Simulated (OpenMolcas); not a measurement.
# Multiconfigurational calculation, with input and output: Mn³⁺

Mn³⁺, among 4 point charges of −3 e at 1.91 Å, tetrahedron (Td), whose field is part of the energies. Computed at this level: state-averaged SS-CASPT2, IPEA shift 0.25, imaginary shift 0.1 hartree, closed shells 3s 3p correlated, active space 4 electrons in the shell 3d, basis ANO-RCC-VDZP, DKH2 scalar Hamiltonian, spin-orbit coupling by RASSI with atomic mean-field integrals (OpenMolcas).

Summary:

- outcome: converged; degenerate states are split by up to 418 cm⁻¹
- energy of the lowest spin-free term: −1165.65855 hartree
- energy of the lowest spin-orbit level: −1165.65990 hartree
- CASPT2 correlation energy: −0.2646 hartree
- largest spread among components of a term: 418.4 cm⁻¹
- lowest reference weight: 0.940
- hardware: 1 thread of AMD EPYC (Zen 5), 450 GiB of memory available, shared host
- wall time: 7.4 s

Notes:

The components of ³T2, which symmetry makes degenerate, are split by 418 cm⁻¹ in CASPT2, and those of 15 more by over 50 cm⁻¹. This is an artefact; the levels of such states rest on averages and are uncertain by about as much. To bear in mind: point charges lack covalency, field too small at true ligand charges.

The input:
```
&GATEWAY
Coord
1

Mn 0.0 0.0 0.0
Basis=ANO-RCC-VDZP
Group=NoSym
NoMove
AngMom=0.0 0.0 0.0
AMFI
XField
4 Angstrom 0
1.102739 1.102739 1.102739 -3.000000
1.102739 -1.102739 -1.102739 -3.000000
-1.102739 1.102739 -1.102739 -3.000000
-1.102739 -1.102739 1.102739 -3.000000
&SEWARD
&RASSCF
FileOrb=start.orb
Symmetry=1
Spin=5
nActEl=4 0 0
Inactive=9
Ras2=5
CIRoot=5 5 1
SDav=5
CIMx=300
Iter=120 100
PrWF=0.3
OrbListing=Nothing
MaxOrb=0
>>> COPY $Project.JobIph JOB001
&RASSCF
FileOrb=start.orb
Symmetry=1
Spin=3
nActEl=4 0 0
Inactive=9
Ras2=5
CIRoot=45 45 1
SDav=45
CIMx=300
Iter=120 100
PrWF=0.3
OrbListing=Nothing
MaxOrb=0
>>> COPY $Project.JobIph JOB002
&RASSCF
FileOrb=start.orb
Symmetry=1
Spin=1
nActEl=4 0 0
Inactive=9
Ras2=5
CIRoot=50 50 1
SDav=50
CIMx=300
Iter=120 100
PrWF=0.3
OrbListing=Nothing
MaxOrb=0
>>> COPY $Project.JobIph JOB003
&RASSI
NrOfJobIphs=3 5 45 50
1 2 3 4 5
1 2 3 4 5 6 7 8 9 10 11 12 13 14 15 16 17 18 19 20 21 22 23 24 25 26 27
28 29 30 31 32 33 34 35 36 37 38 39 40 41 42 43 44 45
1 2 3 4 5 6 7 8 9 10 11 12 13 14 15 16 17 18 19 20 21 22 23 24 25 26 27
28 29 30 31 32 33 34 35 36 37 38 39 40 41 42 43 44 45 46 47 48 49 50
IphNames
JOB001
JOB002
JOB003
EJob
SpinOrbit
DIPRint=1.0
SOCoupling=1000.0
Subsets=2
Property=9
'ANGMOM' 1 'ANGMOM' 2 'ANGMOM' 3 'MLTPL  1' 1 'MLTPL  1' 2 'MLTPL  1' 3
'AMFI' 1 'AMFI' 2 'AMFI' 3
SOProperty=3
'ANGMOM' 1 'ANGMOM' 2 'ANGMOM' 3
>>> COPY JOB001 $Project.JobIph
&CASPT2
Multistate=5 1 2 3 4 5
NoMult
Frozen=5
IPEA=0.25
Imaginary=0.1
MaxIter=60
WThr=0.0 0.3 0.05
PrWF=0.5
NoMix
>>> COPY JOB002 $Project.JobIph
&CASPT2
Multistate=45 1 2 3 4 5 6 7 8 9 10 11 12 13 14 15 16 17 18 19 20 21 22
23 24 25 26 27 28 29 30 31 32 33 34 35 36 37 38 39 40 41 42 43 44 45
NoMult
Frozen=5
IPEA=0.25
Imaginary=0.1
MaxIter=60
WThr=0.0 0.3 0.05
PrWF=0.5
NoMix
>>> COPY JOB003 $Project.JobIph
&CASPT2
Multistate=50 1 2 3 4 5 6 7 8 9 10 11 12 13 14 15 16 17 18 19 20 21 22
23 24 25 26 27 28 29 30 31 32 33 34 35 36 37 38 39 40 41 42 43 44 45 46
47 48 49 50
NoMult
Frozen=5
IPEA=0.25
Imaginary=0.1
MaxIter=60
WThr=0.0 0.3 0.05
PrWF=0.5
NoMix
```

The file start.orb holds starting orbitals from an earlier step. A driver script formed the levels outside the program, from RASSI's spin-orbit matrix and the CASPT2 energies (for multi-state variants, the effective Hamiltonian), averaged over the components of each term or state. The log and the time are those of the CASPT2 step.

Run as:
```bash
OMP_NUM_THREADS=1 MOLCAS_MEM=1689 MOLCAS_PROJECT=a pymolcas a.inp > a.log  # once for each step of the input, in one work folder
```

The program's output (extracts):
```
--- CASPT2 ---
Orbital specifications:
      -----------------------

      Symmetry species                           1
                                                 a
      Frozen orbitals                            5
      Inactive orbitals                          4
      Active orbitals                            5
      Secondary orbitals                        20
      Deleted orbitals                           0
      Number of basis functions                 34
Type of calculation                        SS-CASPT2
      Fock operator                              state-specific
      IPEA shift                                 0.25
      Real shift                                 0.00
      Imaginary shift                            0.10
      The input orbitals will be transformed to quasi-canonical
Reference energy:       -1165.3939810746
      E2 (Non-variational):      -0.2644989986
      Shift correction:          -0.0000913876
      E2 (Variational):          -0.2645903861
      Total energy:           -1165.6585714608
      Residual norm:              0.0000002463
      Reference weight:           0.95866
      Contributions to the CASPT2 correlation energy
      Active & Virtual Only:         -0.0342788827
      One Inactive Excited:          -0.1283872542
      Two Inactive Excited:          -0.1018328617
Reference energy:       -1165.3939810746
      E2 (Non-variational):      -0.2644627743
      Shift correction:          -0.0000913515
      E2 (Variational):          -0.2645541257
      Total energy:           -1165.6585352003
      Residual norm:              0.0000002548
      Reference weight:           0.95867
      Contributions to the CASPT2 correlation energy
      Active & Virtual Only:         -0.0342616348
      One Inactive Excited:          -0.1283710660
      Two Inactive Excited:          -0.1018300734
::    CASPT2 Root  1     Total energy:  -1165.65857146
::    CASPT2 Root  2     Total energy:  -1165.65853520
::    CASPT2 Root  3     Total energy:  -1165.65853279
::    CASPT2 Root  4     Total energy:  -1165.64656250
::    CASPT2 Root  5     Total energy:  -1165.64645838
--- CASPT2 ---
Orbital specifications:
      -----------------------

      Symmetry species                           1
                                                 a
      Frozen orbitals                            5
      Inactive orbitals                          4
      Active orbitals                            5
      Secondary orbitals                        20
      Deleted orbitals                           0
      Number of basis functions                 34
Type of calculation                        SS-CASPT2
      Fock operator                              state-specific
      IPEA shift                                 0.25
      Real shift                                 0.00
      Imaginary shift                            0.10
      The input orbitals will be transformed to quasi-canonical
Reference energy:       -1165.2933559853
      E2 (Non-variational):      -0.2676603267
      Shift correction:          -0.0001619349
      E2 (Variational):          -0.2678222616
      Total energy:           -1165.5611782468
      Residual norm:              0.0000005067
      Reference weight:           0.95655
      Contributions to the CASPT2 correlation energy
      Active & Virtual Only:         -0.0354003161
      One Inactive Excited:          -0.1325289600
      Two Inactive Excited:          -0.0997310506
Reference energy:       -1165.2933559853
      E2 (Non-variational):      -0.2676482557
      Shift correction:          -0.0001617669
      E2 (Variational):          -0.2678100226
      Total energy:           -1165.5611660079
      Residual norm:              0.0000005065
      Reference weight:           0.95656
      Contributions to the CASPT2 correlation energy
      Active & Virtual Only:         -0.0353923522
      One Inactive Excited:          -0.1325263442
      Two Inactive Excited:          -0.0997295594
::    CASPT2 Root  1     Total energy:  -1165.56117825
::    CASPT2 Root  2     Total energy:  -1165.56116601
::    CASPT2 Root  3     Total energy:  -1165.56118193
::    CASPT2 Root  4     Total energy:  -1165.55797793
::    CASPT2 Root  5     Total energy:  -1165.55841088
::    CASPT2 Root  6     Total energy:  -1165.55796268
::    CASPT2 Root  7     Total energy:  -1165.55606770
::    CASPT2 Root  8     Total energy:  -1165.55605508
::    CASPT2 Root  9     Total energy:  -1165.55484809
::    CASPT2 Root 10     Total energy:  -1165.55088974
::    CASPT2 Root 11     Total energy:  -1165.55125851
::    CASPT2 Root 12     Total energy:  -1165.55344579
::    CASPT2 Root 13     Total energy:  -1165.55354503
::    CASPT2 Root 14     Total energy:  -1165.55351429
::    CASPT2 Root 15     Total energy:  -1165.54844065
::    CASPT2 Root 16     Total energy:  -1165.54849621
::    CASPT2 Root 17     Total energy:  -1165.54823457
::    CASPT2 Root 18     Total energy:  -1165.54232288
::    CASPT2 Root 19     Total energy:  -1165.54148624
::    CASPT2 Root 20     Total energy:  -1165.54241935
::    CASPT2 Root 21     Total energy:  -1165.54390345
::    CASPT2 Root 22     Total energy:  -1165.54042053
::    CASPT2 Root 23     Total energy:  -1165.54035134
::    CASPT2 Root 24     Total energy:  -1165.54035163
::    CASPT2 Root 25     Total energy:  -1165.53375658
::    CASPT2 Root 26     Total energy:  -1165.53362947
::    CASPT2 Root 27     Total energy:  -1165.52613375
::    CASPT2 Root 28     Total energy:  -1165.52613464
::    CASPT2 Root 29     Total energy:  -1165.52629973
::    CASPT2 Root 30     Total energy:  -1165.52805142
--- CASPT2 ---
Orbital specifications:
      -----------------------

      Symmetry species                           1
                                                 a
      Frozen orbitals                            5
      Inactive orbitals                          4
      Active orbitals                            5
      Secondary orbitals                        20
      Deleted orbitals                           0
      Number of basis functions                 34
Type of calculation                        SS-CASPT2
      Fock operator                              state-specific
      IPEA shift                                 0.25
      Real shift                                 0.00
      Imaginary shift                            0.10
      The input orbitals will be transformed to quasi-canonical
Reference energy:       -1165.2504705501
      E2 (Non-variational):      -0.2656498690
      Shift correction:          -0.0000757317
      E2 (Variational):          -0.2657256007
      Total energy:           -1165.5161961508
      Residual norm:              0.0000002937
      Reference weight:           0.96048
      Contributions to the CASPT2 correlation energy
      Active & Virtual Only:         -0.0337884112
      One Inactive Excited:          -0.1327353040
      Two Inactive Excited:          -0.0991261538
Reference energy:       -1165.2436903029
      E2 (Non-variational):      -0.2685593992
      Shift correction:          -0.0000966772
      E2 (Variational):          -0.2686560764
      Total energy:           -1165.5123463793
      Residual norm:              0.0000007197
      Reference weight:           0.95841
      Contributions to the CASPT2 correlation energy
      Active & Virtual Only:         -0.0337864220
      One Inactive Excited:          -0.1374440425
      Two Inactive Excited:          -0.0973289347
::    CASPT2 Root  1     Total energy:  -1165.51619615
::    CASPT2 Root  2     Total energy:  -1165.51234638
::    CASPT2 Root  3     Total energy:  -1165.51265987
::    CASPT2 Root  4     Total energy:  -1165.51218691
::    CASPT2 Root  5     Total energy:  -1165.50884229
::    CASPT2 Root  6     Total energy:  -1165.50884178
::    CASPT2 Root  7     Total energy:  -1165.50889874
::    CASPT2 Root  8     Total energy:  -1165.50767404
::    CASPT2 Root  9     Total energy:  -1165.50769480
::    CASPT2 Root 10     Total energy:  -1165.50177365
::    CASPT2 Root 11     Total energy:  -1165.51015235
::    CASPT2 Root 12     Total energy:  -1165.49989721
::    CASPT2 Root 13     Total energy:  -1165.49981696
::    CASPT2 Root 14     Total energy:  -1165.49972682
::    CASPT2 Root 15     Total energy:  -1165.50728456
::    CASPT2 Root 16     Total energy:  -1165.50783004
::    CASPT2 Root 17     Total energy:  -1165.50736271
::    CASPT2 Root 18     Total energy:  -1165.49891954
::    CASPT2 Root 19     Total energy:  -1165.49889265
::    CASPT2 Root 20     Total energy:  -1165.49695309
::    CASPT2 Root 21     Total energy:  -1165.49703452
::    CASPT2 Root 22     Total energy:  -1165.49700334
::    CASPT2 Root 23     Total energy:  -1165.49506941
::    CASPT2 Root 24     Total energy:  -1165.47374065
::    CASPT2 Root 25     Total energy:  -1165.47360909
::    CASPT2 Root 26     Total energy:  -1165.47376042
::    CASPT2 Root 27     Total energy:  -1165.46046005
::    CASPT2 Root 28     Total energy:  -1165.46034771
::    CASPT2 Root 29     Total energy:  -1165.44548880
::    CASPT2 Root 30     Total energy:  -1165.44228621
```

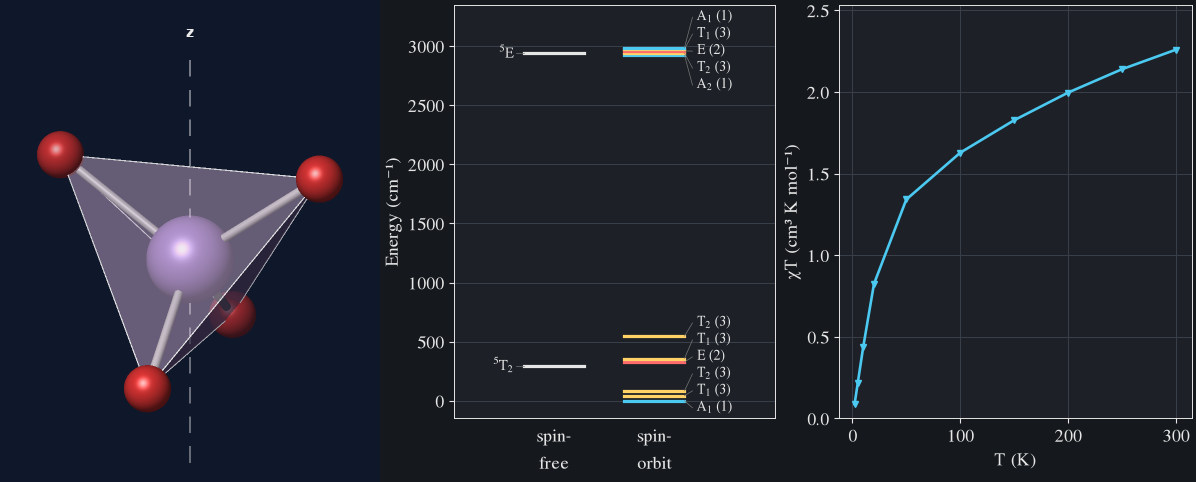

Fig. 1: Mn³⁺ (3d⁴) among 4 point charges of −3 e at 1.91 Å, arranged as: tetrahedron (Td), with its levels and susceptibility. Labels give the representation in O, Td, D4 or D3 as the site allows (double group for half-integer spin) where it could be assigned and, in brackets, the degeneracy; spin-free states, where drawn, share the zero of the spin-orbit levels. Powder susceptibility by Van Vleck's formula. The ground level is A₁, non-degenerate, 100 % from states of spin multiplicity 5. The next level lies at 43 cm⁻¹ (T₁). The lowest spin-free state is ⁵T₂, from the free-ion D term; of the same spin there follows at 2,640 cm⁻¹ (⁵E) above it. χT is 0.0875 cm³ K mol⁻¹ at 2 K and 2.26 at 300 K, an effective moment of 4.25 μB.
